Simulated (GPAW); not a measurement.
# Bands of LiCl along high-symmetry lines

LiCl, cubic, space group Fm3̄m (No. 225), a = 5.143 Å. The bands below were computed with LDA in GPAW (a plane-wave cutoff of 600 eV). Dots are the computed points. Zero is the top of the valence band.

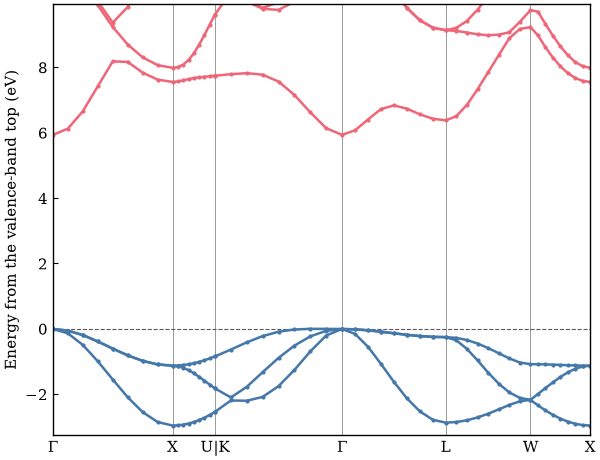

**Where on the path does the valence band peak?** Between Γ and K (about 25 % of the way from Γ).

**Where is the bottom of the conduction band?** At Γ.

**Is the gap on this path direct, and how large is it?** It is indirect, but only by 5 meV: 5.94 eV.

LDA as a rule gives too small a gap, so the measured one is probably larger.

Measured cost of this study's runs, whether or not they are used above (GPAW, LDA, LiCl, 2 atoms, cutoff 600 eV), all on 4 MPI ranks of Intel Xeon Platinum 8375C at 2.90GHz (Ice Lake), shared host:

| run | k-mesh | wall time |
| --- | --- | --- |
| SCF | 8×8×8 | 4.8 s |
| bands | – | 5.2 s |

Each time is that of one step. Some steps read the files of earlier runs, which need not all be listed here.
